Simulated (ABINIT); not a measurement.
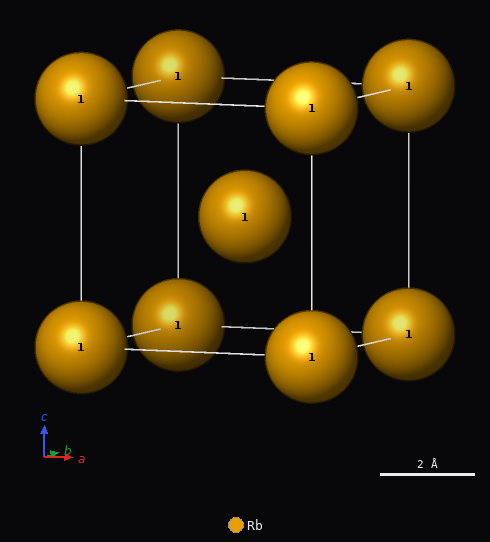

**Figure 1.** The structure as given in the input (spheres-only view of the cell 2 times as large as that of the calculation, set on its symmetry axes, seen at an oblique angle; atoms are numbered from 1 in the order of the input). An atom can appear more than once, as a periodic image.

**Rb: phonons q calculation (part 1 of 2)**

System: Rb (Im-3m, 1 atom in the cell).
Method: Kohn-Sham DFT of a periodic cell, LDA, PseudoDojo NC SR LDA v0.4.1 standard, no spin polarisation (ABINIT 10.8.3).

The structure derives from an entry of the Crystallography Open Database.

The input:
```
# Datasets
ndtset 3

# Pseudopotentials
pp_dirpath "./"
pseudos "Rb.upf"

# Structure
acell 3*1.0
rprim
    -5.0663033758     5.0663033758     5.0663033758
     5.0663033758    -5.0663033758     5.0663033758
     5.0663033758     5.0663033758    -5.0663033758
ntypat 1
znucl 37
natom 1
typat 1
chkprim 0
chksymtnons 0
tolsym 1.0e-6
xred
            0.0            0.0            0.0

# Plane-wave basis
ecut 22.0
ecutsm 0.5

# k points
ngkpt 8 8 8
nshiftk 1
shiftk 0.0 0.0 0.0

# Exchange and correlation
ixc 7

# Bands and occupations
nband 13
occopt 3
tsmear 0.00367493

# SCF cycle
nstep 80

# Output
prteig 0
prtebands 0
prtwf 0
prtden 0
prtpot 0

# Dataset 1: ground state
kptopt1 1
tolvrs1 1.0e-15
prtwf1 1
tolwfr1 1.0e-14
nbdbuf1 4
nline1 6

# Dataset 2: atomic displacements at q = 0.5 -0.5 0.5
rfphon2 1
rfatpol2 1 1
rfdir2 1 1 1
getwfk2 1
kptopt2 3
nqpt2 1
qpt2 1/2 -1/2 1/2
tolvrs2 1.0e-8

# Dataset 3: atomic displacements at q = 0.0 0.0 0.5
rfphon3 1
rfatpol3 1 1
rfdir3 1 1 1
getwfk3 1
kptopt3 3
nqpt3 1
qpt3 0.0 0.0 1/2
tolvrs3 1.0e-8
```

Run as:
```bash
abinit run.abi > log 2>&1
```

Output:
```
.Version 10.8.3 of ABINIT
 DATASET    1 : space group Im -3 m (#229); Bravais cI (body-center cubic)
================================================================================
 Values of the parameters that define the memory need for DATASET  1.
     intxc =       0    ionmov =       0      iscf =       7    lmnmax =       6
     lnmax =       6     mgfft =      40  mpssoang =       3    mqgrid =    3001
     natom =       1  nloc_mem =       1    nspden =       1   nspinor =       1
    nsppol =       1      nsym =      48    n1xccc =    2501    ntypat =       1
    occopt =       3   xclevel =       1
       mpw =        2586          nfft =       64000          nkpt =          29
================================================================================
================================================================================

 DATASET    2 : space group Im -3 m (#229); Bravais cI (body-center cubic)
================================================================================
 Values of the parameters that define the memory need for DATASET  2 (RF).
     intxc =       0      iscf =       7    lmnmax =       6     lnmax =       6
     mgfft =      40  mpssoang =       3    mqgrid =    3001     natom =       1
  nloc_mem =       1    nspden =       1   nspinor =       1    nsppol =       1
      nsym =      48    n1xccc =    2501    ntypat =       1    occopt =       3
   xclevel =       1
      nfft =       64000          nkpt =         512
================================================================================
================================================================================

 DATASET    3 : space group Im -3 m (#229); Bravais cI (body-center cubic)
================================================================================
 Values of the parameters that define the memory need for DATASET  3 (RF).
     intxc =       0      iscf =       7    lmnmax =       6     lnmax =       6
     mgfft =      40  mpssoang =       3    mqgrid =    3001     natom =       1
  nloc_mem =       1    nspden =       1   nspinor =       1    nsppol =       1
      nsym =      48    n1xccc =    2501    ntypat =       1    occopt =       3
   xclevel =       1
      nfft =       64000          nkpt =         512
================================================================================
================================================================================

--------------------------------------------------------------------------------
------------- Echo of variables that govern the present computation ------------
--------------------------------------------------------------------------------
 -outvars: echo values of preprocessed input variables --------
            acell      1.0000000000E+00  1.0000000000E+00  1.0000000000E+00 Bohr
              amu      8.54678000E+01
          chkprim           0
      chksymtnons           0
             ecut      2.20000000E+01 Hartree
           ecutsm      5.00000000E-01 Hartree
           getwfk1          0
           getwfk2          1
           getwfk3          1
                       outvar_i_n : Printing only first  50 k-points.
              ixc           7
           jdtset        1    2    3
                       outvar_i_n : Printing only first  50 k-points.
           kptopt1          1
           kptopt2          3
           kptopt3          3
         kptrlatt        8    0    0      0    8    0      0    0    8
          kptrlen      7.02007588E+01
            natom           1
            nband1         13
            nband2         13
            nband3         13
           nbdbuf1          4
           nbdbuf2          2
           nbdbuf3          2
           ndtset           3
            ngfft          40      40      40
             nkpt1         29
             nkpt2        512
             nkpt3        512
            nline1          6
            nline2          4
            nline3          4
             nqpt1          0
             nqpt2          1
             nqpt3          1
            nstep          80
             nsym          48
           ntypat           1
                       prtocc : prtvol=0, do not print more k-points.
                       prtocc : prtvol=0, do not print more k-points.
           occopt           3
        optdriver1          0
        optdriver2          1
        optdriver3          1
           prtden           0
        prtebands           0
           prteig           0
            prtwf1          1
            prtwf2          0
            prtwf3          0
              qpt1     0.00000000E+00  0.00000000E+00  0.00000000E+00
              qpt2     5.00000000E-01 -5.00000000E-01  5.00000000E-01
              qpt3     0.00000000E+00  0.00000000E+00  5.00000000E-01
           rfphon1          0
           rfphon2          1
           rfphon3          1
            rprim     -5.0663033758E+00  5.0663033758E+00  5.0663033758E+00
                       5.0663033758E+00 -5.0663033758E+00  5.0663033758E+00
                       5.0663033758E+00  5.0663033758E+00 -5.0663033758E+00
          spgroup         229
           tolsym      1.00000000E-06
           tolvrs1     1.00000000E-15
           tolvrs2     1.00000000E-08
           tolvrs3     1.00000000E-08
           tolwfr1     1.00000000E-14
           tolwfr2     0.00000000E+00
           tolwfr3     0.00000000E+00
           tsmear      3.67493000E-03 Hartree
            typat      1
                       outvars : Printing only first  50 k-points.
            znucl       37.00000

================================================================================

 chkinp: Checking input parameters for consistency, jdtset=   1.

 chkinp: Checking input parameters for consistency, jdtset=   2.

 chkinp: Checking input parameters for consistency, jdtset=   3.

================================================================================
== DATASET  1 ==================================================================

--- !DatasetInfo
iteration_state: {dtset: 1, }
dimensions: {natom: 1, nkpt: 29, mband: 13, nsppol: 1, nspinor: 1, nspden: 1, mpw: 2586, }
cutoff_energies: {ecut:  22.0, pawecutdg:  -1.0, }
electrons: {nelect:   9.00000000E+00, charge:   0.00000000E+00, occopt:   3.00000000E+00, tsmear:   3.67493000E-03, }
meta: {optdriver: 0, ionmov: 0, optcell: 0, iscf: 7, paral_kgb: 0, }
...

 Exchange-correlation functional for the present dataset will be:
  LDA: Perdew-Wang 92 LSD fit to Ceperley-Alder data - ixc=7
  J.P.Perdew and Y.Wang, PRB 45, 13244 (1992)

 Real(R)+Recip(G) space primitive vectors, cartesian coordinates (Bohr,Bohr^-1):
 R(1)= -5.0663034  5.0663034  5.0663034  G(1)=  0.0000000  0.0986913  0.0986913
 R(2)=  5.0663034 -5.0663034  5.0663034  G(2)=  0.0986913  0.0000000  0.0986913
 R(3)=  5.0663034  5.0663034 -5.0663034  G(3)=  0.0986913  0.0986913  0.0000000
 Unit cell volume ucvol=  5.2015595E+02 bohr^3
 Angles (23,13,12)=  1.09471221E+02  1.09471221E+02  1.09471221E+02 degrees

 getcut: wavevector=  0.0000  0.0000  0.0000  ngfft=  40  40  40
         ecut(hartree)=     22.000   => boxcut(ratio)=   2.16024

--- Pseudopotential description ------------------------------------------------
- pspini: atom type   1  psp file is ./Rb.upf
  37.00000   9.00000  180309                  znucl, zion, pspdat
12 -1012 2 -1 2226                            pspcod,pspxc,lmax,lloc,mmax
     nproj     2     2     2

   3.09878593E+02                                ecore*ucvol(ha*bohr**3)
--------------------------------------------------------------------------------

================================================================================

--- !BeginCycle
iteration_state: {dtset: 1, }
solver: {iscf: 7, nstep: 80, nline: 6, wfoptalg: 0, }
tolerances: {tolwfr: 1.00E-14, tolvrs: 1.00E-15, }
...

     iter   Etot(hartree)      deltaE(h)  residm     vres2
 ETOT  1  -27.103106343631    -2.710E+01 1.349E-02 7.057E-01
 ETOT  2  -27.108526199531    -5.420E-03 3.680E-08 2.060E-02
 ETOT  3  -27.108531677709    -5.478E-06 2.032E-07 7.143E-04
 ETOT  4  -27.108531736692    -5.898E-08 1.925E-09 2.573E-05
 ETOT  5  -27.108531741001    -4.309E-09 2.077E-10 3.438E-06
 ETOT  6  -27.108531741256    -2.547E-10 1.134E-11 1.745E-07
 ETOT  7  -27.108531741274    -1.872E-11 8.102E-13 1.476E-10
 ETOT  8  -27.108531741275    -8.988E-13 9.872E-15 3.450E-12
 ETOT  9  -27.108531741274     9.557E-13 9.718E-15 1.688E-14
 ETOT 10  -27.108531741275    -1.222E-12 9.777E-15 2.688E-17

 At SCF step   10  max residual=  9.78E-15 < tolwfr=  1.00E-14 AND vres2   =  2.69E-17 < tolvrs=  1.00E-15 =>converged.

 Cartesian components of stress tensor (hartree/bohr^3)
  sigma(1 1)= -1.16660091E-06  sigma(3 2)=  0.00000000E+00
  sigma(2 2)= -1.16660091E-06  sigma(3 1)=  0.00000000E+00
  sigma(3 3)= -1.16660091E-06  sigma(2 1)=  0.00000000E+00

--- !ResultsGS
iteration_state: {dtset: 1, }
comment   : Summary of ground state results
lattice_vectors:
- [ -5.0663034,   5.0663034,   5.0663034, ]
- [  5.0663034,  -5.0663034,   5.0663034, ]
- [  5.0663034,   5.0663034,  -5.0663034, ]
lattice_lengths: [   8.77509,    8.77509,    8.77509, ]
lattice_angles: [109.471, 109.471, 109.471, ] # degrees, (23, 13, 12)
lattice_volume:   5.2015595E+02
convergence: {deltae: -1.222E-12, res2:  2.688E-17, residm:  9.777E-15, diffor: null, }
etotal    :  -2.71085317E+01
entropy   :   0.00000000E+00
fermie    :   2.57500773E-02
cartesian_stress_tensor: # hartree/bohr^3
- [ -1.16660091E-06,   0.00000000E+00,   0.00000000E+00, ]
- [  0.00000000E+00,  -1.16660091E-06,   0.00000000E+00, ]
- [  0.00000000E+00,   0.00000000E+00,  -1.16660091E-06, ]
pressure_GPa:   3.4323E-02
xred      :
- [  0.0000E+00,   0.0000E+00,   0.0000E+00, Rb]
cartesian_forces: # hartree/bohr
- [ -0.00000000E+00,  -0.00000000E+00,  -0.00000000E+00, ]
force_length_stats: {min:   0.00000000E+00, max:   0.00000000E+00, mean:   0.00000000E+00, }
...

 Integrated electronic density in atomic spheres:
 ------------------------------------------------
 Atom  Sphere_radius  Integrated_density
    1        2.00000          5.98567900
================================================================================

 ----iterations are completed or convergence reached----

 Mean square residual over all n,k,spin=   42.279E-16; max=  97.769E-16
 reduced coordinates (array xred) for    1 atoms
       0.000000000000      0.000000000000      0.000000000000
 rms dE/dt=  0.0000E+00; max dE/dt=  0.0000E+00; dE/dt below (all hartree)
    1       0.000000000000      0.000000000000      0.000000000000

 cartesian coordinates (angstrom) at end:
    1      0.00000000000000     0.00000000000000     0.00000000000000

 cartesian forces (hartree/bohr) at end:
    1     -0.00000000000000    -0.00000000000000    -0.00000000000000
 frms,max,avg= 0.0000000E+00 0.0000000E+00   0.000E+00  0.000E+00  0.000E+00 h/b
```
